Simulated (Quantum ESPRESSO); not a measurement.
# Which axis? Three views of NaBi

NaBi (space group P4/mmm, No. 123); a = 3.382 Å and c = 4.841 Å. The picture shows the structure after relaxing cell and atoms with PBEsol in Quantum ESPRESSO.

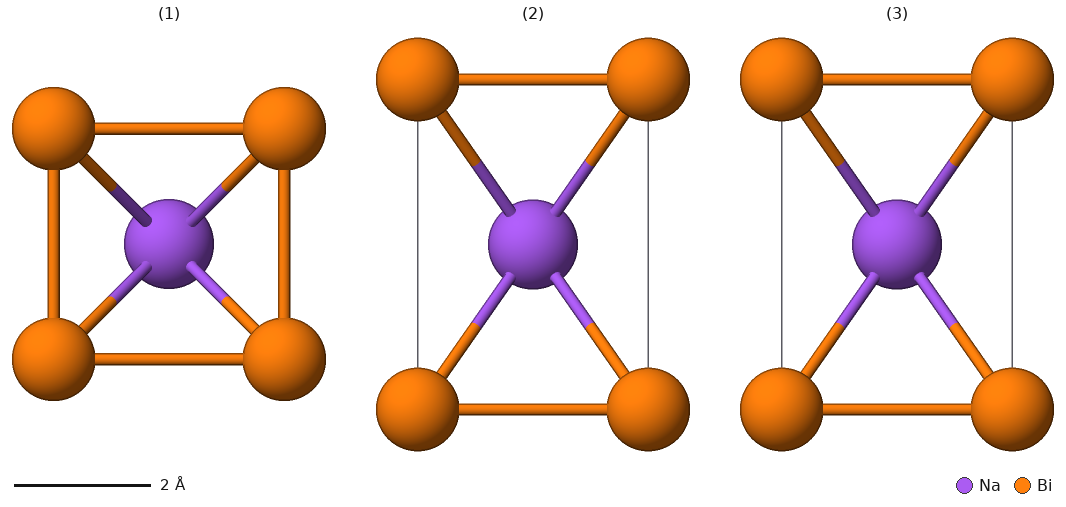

## Read from the plot

1. Which panel looks down c?

## Answers

1. Panel (1). Down c the outline of a tetragonal cell is a square, 3.38 Å on a side. The other two show rectangles of 3.38 by 4.84 Å.

Atoms that lie behind one another merge in such a view: the 9 balls drawn show at 5 places down a, 5 places down b and 5 places down c.

Run time: 36 s on 8 MPI ranks of Arm Neoverse V2, shared host (Quantum ESPRESSO's pw.x, cell relaxation, PBEsol, NaBi, 2 atoms, k-mesh 8×8×6, cutoff 1197.3 eV).

[This study's Quantum ESPRESSO runs used version 7.5.]
